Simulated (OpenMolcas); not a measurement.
# Pr³⁺ among point charges: CASSCF levels and susceptibility

Aim: the splitting of the states of Pr³⁺ in the field of 6 point charges, its lowest levels with spin-orbit coupling and its magnetic susceptibility.

Program: OpenMolcas 26.06. Level of theory: state-averaged CASSCF, spin-orbit coupling by RASSI with atomic mean-field integrals. These are calculated values, not measurements, unless marked.

## 1. Starting point

```
Species                           : Pr³⁺ (praseodymium, Z = 59, 56 electrons)
Basis                             : ANO-RCC-VDZP [7s6p4d2f1g], 68 functions
Scalar Hamiltonian                : DKH2, point nucleus
Inactive shells                   : 1s 2s 2p 3s 3p 3d 4s 4p 4d 5s 5p
Active space                      : 2 electrons in 7 orbitals (4f)
Some configurations of this space : 4f²
Orbitals                          : optimised for the highest spin of each parity, averaged over all roots
```

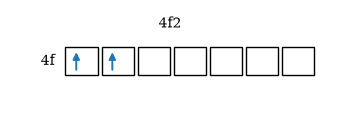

The shells outside the core, filled by Hund's rule for the drawing.

The ion sits among 6 point charges of -0.25 e arranged as a trigonal prism (D3h), 2.66 Å from the ion, with a polar angle of 52.5° against the regular 49.1°.

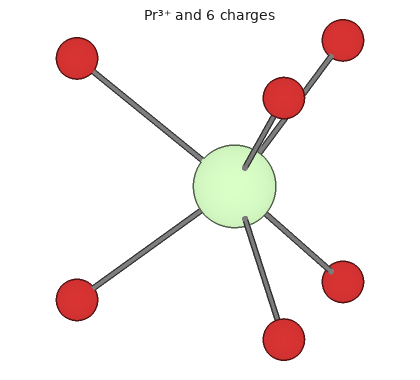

The ion and the point charges (red).

The work runs as a chain of OpenMolcas steps in one folder; each step below is one input file. Labels, J, g values, rates, χT and fits are worked out afterwards by a script from the matrices that RASSI stores.

## 2. Basis and integrals

Input file a.inp:

```
&GATEWAY
Coord
1

Pr 0.0 0.0 0.0
Basis=ANO-RCC-VDZP
Group=NoSym
NoMove
AngMom=0.0 0.0 0.0
AMFI
XField
6 Angstrom 0
2.111365 0.000000 1.617942 -0.250000
-1.055683 1.828496 1.617942 -0.250000
-1.055683 -1.828496 1.617942 -0.250000
2.111365 0.000000 -1.617942 -0.250000
-1.055683 1.828496 -1.617942 -0.250000
-1.055683 -1.828496 -1.617942 -0.250000
&SEWARD
```

Command:

```sh
> OMP_NUM_THREADS=1 MOLCAS_MEM=2252 MOLCAS_PROJECT=a pymolcas a.inp > a.log
```

What it wrote:

```text
Basis set label: PR.ANO-RCC...7S6P4D2F1G.

      Electronic valence basis set:
      ------------------
      Associated Effective Charge  59.000000 au
      Associated Actual Charge     59.000000 au
      Nuclear Model: Point charge

      Shell  nPrim  nBasis  Cartesian Spherical Contaminant
         s      25       7        X
         p      22       6        X
         d      15       4                 X
         f      11       2                 X
         g       4       1                 X
                  Relativistic Douglas-Kroll-Hess integrals:
                    - DKH order of Hamiltonian: 2
                    - DKH order of Properties : 0
                  Atomic mean-field integrals
```

## 3. Reference wave functions, triplets, 21 roots

Input file a.inp:

```
&RASSCF
FileOrb=start.orb
Symmetry=1
Spin=3
nActEl=2 0 0
Inactive=27
Ras2=7
CIRoot=21 21 1
SDav=21
CIMx=300
Iter=120 100
PrWF=0.3
OrbListing=Nothing
MaxOrb=0
>>> COPY $Project.JobIph JOB001
```

start.orb holds the contracted functions of the basis, ordered by shell, or the orbitals of the step before.

What it wrote:

```text
Wave function specifications:
      -----------------------------

      Number of closed shell electrons          54
      Number of electrons in active shells       2
      Max number of holes in RAS1 space          0
      Max nr of electrons in RAS3 space          0
      Number of inactive orbitals               27
      Number of active orbitals                  7
      Number of secondary orbitals              34
      Spin quantum number                      1.0
      State symmetry                             1
Orbital specifications:
      -----------------------

      Symmetry species                           1
                                                 a
      Frozen orbitals                            0
      Inactive orbitals                         27
      Active orbitals                            7
      RAS1 orbitals                              0
      RAS2 orbitals                              7
      RAS3 orbitals                              0
      Secondary orbitals                        34
      Deleted orbitals                           0
      Number of basis functions                 68
      Number of CSFs                            21
      Number of root(s) required                21
      Iter CI   SX   CI       RASSCF       Energy    max ROT     max BLB   max BLB  Level Ln srch  Step   QN
          iter iter root      energy       change     param      element    value   shift minimum  type update
 Nr of preliminary CI iterations:   1
      Total energies have been shifted. Add                -9000.00 au
        1   1    6    0  -229.29643215    0.00E+00  -7.42E-02   27  42 1 -1.75E-01*  0.39   0.00    SX    NO
        2   1    6    0  -229.34877723   -5.23E-02* -2.44E-02   21  50 1  5.18E-02*  0.56   0.00    SX    NO
        3   1    5    0  -229.35260726   -3.83E-03* -3.42E-03   27  39 1  1.36E-02*  0.52   0.00    SX    NO
        4   1    5    0  -229.35290493   -2.98E-04*  1.80E-03   27  39 1  3.44E-03*  0.53   0.00    SX    NO
        5   1    4    0  -229.35293400   -2.91E-05* -5.67E-04   27  39 1  1.65E-03*  0.53   1.12    QN   YES
        6   1    4    0  -229.35293772   -3.72E-06* -7.05E-05   27  39 1  1.85E-04*  0.53   1.13    QN   YES
        7   1    3    0  -229.35293780   -7.40E-08*  2.06E-05   26  43 1 -6.05E-05   0.53   1.10    QN   YES
        8   1    3    0  -229.35293780   -4.83E-09   1.51E-05   26  43 1 -2.65E-05   0.53   1.59    QN   YES
      Convergence after  8 iterations
        9   1    3    0  -229.35293780   -1.23E-09   1.51E-05   27  39 1 -3.17E-06   0.53   1.59    QN   YES
      Natural orbitals and occupation numbers for root  1
      sym 1:   0.000659   0.000000   0.518371   0.518371   0.480971   0.000659   0.480971
      Natural orbitals and occupation numbers for root  2
      sym 1:   0.000658   0.000658   0.480972   0.518370   0.518370  -0.000000   0.480972
      Natural orbitals and occupation numbers for root  3
      sym 1:   0.506212   0.506212  -0.000000   0.000068   0.000068   0.493720   0.493720
::    RASSCF root number  1 Total energy:  -9229.38032950
::    RASSCF root number  2 Total energy:  -9229.38032950
::    RASSCF root number  3 Total energy:  -9229.38026833
::    RASSCF root number  4 Total energy:  -9229.38026833
::    RASSCF root number  5 Total energy:  -9229.38025981
::    RASSCF root number  6 Total energy:  -9229.38024648
::    RASSCF root number  7 Total energy:  -9229.38014822
::    RASSCF root number  8 Total energy:  -9229.38014822
::    RASSCF root number  9 Total energy:  -9229.38007046
::    RASSCF root number 10 Total energy:  -9229.38007046
::    RASSCF root number 11 Total energy:  -9229.38004270
::    RASSCF root number 12 Total energy:  -9229.35299581
::    RASSCF root number 13 Total energy:  -9229.35299581
::    RASSCF root number 14 Total energy:  -9229.35294619
::    RASSCF root number 15 Total energy:  -9229.35294619
::    RASSCF root number 16 Total energy:  -9229.35291789
::    RASSCF root number 17 Total energy:  -9229.35288372
::    RASSCF root number 18 Total energy:  -9229.35287650
::    RASSCF root number 19 Total energy:  -9229.25316838
::    RASSCF root number 20 Total energy:  -9229.25289069
::    RASSCF root number 21 Total energy:  -9229.25289069
```

## 4. Reference wave functions, singlets, 28 roots

Input file a.inp:

```
&RASSCF
FileOrb=start.orb
Symmetry=1
Spin=1
nActEl=2 0 0
Inactive=27
Ras2=7
CIRoot=28 28 1
SDav=28
CIMx=300
Iter=120 100
PrWF=0.3
OrbListing=Nothing
MaxOrb=0
CIOnly
>>> COPY $Project.JobIph JOB002
```

Command:

```sh
> OMP_NUM_THREADS=1 MOLCAS_MEM=2252 MOLCAS_PROJECT=a pymolcas a.inp > a.log
```

What it wrote:

```text
Wave function specifications:
      -----------------------------

      Number of closed shell electrons          54
      Number of electrons in active shells       2
      Max number of holes in RAS1 space          0
      Max nr of electrons in RAS3 space          0
      Number of inactive orbitals               27
      Number of active orbitals                  7
      Number of secondary orbitals              34
      Spin quantum number                      0.0
      State symmetry                             1
Orbital specifications:
      -----------------------

      Symmetry species                           1
                                                 a
      Frozen orbitals                            0
      Inactive orbitals                         27
      Active orbitals                            7
      RAS1 orbitals                              0
      RAS2 orbitals                              7
      RAS3 orbitals                              0
      Secondary orbitals                        34
      Deleted orbitals                           0
      Number of basis functions                 68
      Number of CSFs                            28
      Number of root(s) required                28
      Iter CI   SX   CI       RASSCF       Energy    max ROT     max BLB   max BLB  Level Ln srch  Step   QN
          iter iter root      energy       change     param      element    value   shift minimum  type update
 Nr of preliminary CI iterations:   1
        1   1    0    0 -9229.28883884    0.00E+00   0.00E+00   29  54 1 -4.96E-03*  0.00   0.00    SX    NO
      Natural orbitals and occupation numbers for root  1
      sym 1:   0.819749   0.090126   0.090126   0.819749   0.090126  -0.000000   0.090126
      Natural orbitals and occupation numbers for root  2
      sym 1:   0.819671   0.090164   0.090164  -0.000000   0.090165   0.819671   0.090165
      Natural orbitals and occupation numbers for root  3
      sym 1:   0.017652   0.019120   0.957387   0.231223   0.617897   0.073513   0.083208
::    RASSCF root number  1 Total energy:  -9229.34924329
::    RASSCF root number  2 Total energy:  -9229.34922548
::    RASSCF root number  3 Total energy:  -9229.34918699
::    RASSCF root number  4 Total energy:  -9229.34918699
::    RASSCF root number  5 Total energy:  -9229.34915309
::    RASSCF root number  6 Total energy:  -9229.34915309
::    RASSCF root number  7 Total energy:  -9229.34908713
::    RASSCF root number  8 Total energy:  -9229.34908713
::    RASSCF root number  9 Total energy:  -9229.34904020
::    RASSCF root number 10 Total energy:  -9229.28429402
::    RASSCF root number 11 Total energy:  -9229.28404966
::    RASSCF root number 12 Total energy:  -9229.28404966
::    RASSCF root number 13 Total energy:  -9229.28404601
::    RASSCF root number 14 Total energy:  -9229.28404601
::    RASSCF root number 15 Total energy:  -9229.26412657
::    RASSCF root number 16 Total energy:  -9229.26412656
::    RASSCF root number 17 Total energy:  -9229.26377240
::    RASSCF root number 18 Total energy:  -9229.26377240
::    RASSCF root number 19 Total energy:  -9229.26361358
::    RASSCF root number 20 Total energy:  -9229.26361358
::    RASSCF root number 21 Total energy:  -9229.26360203
::    RASSCF root number 22 Total energy:  -9229.26359324
::    RASSCF root number 23 Total energy:  -9229.26359324
::    RASSCF root number 24 Total energy:  -9229.26357413
::    RASSCF root number 25 Total energy:  -9229.26357413
::    RASSCF root number 26 Total energy:  -9229.26357028
::    RASSCF root number 27 Total energy:  -9229.26356516
::    RASSCF root number 28 Total energy:  -9229.09654146
```

CIOnly: the orbitals of an earlier block are kept, and only the CI is solved.

(Continued in part 2 of 2.)

Time and hardware: the OpenMolcas run behind this took 10 s of wall time on one thread of Intel Xeon Platinum 8559C (Emerald Rapids). The host was shared with other jobs, which can slow a run.
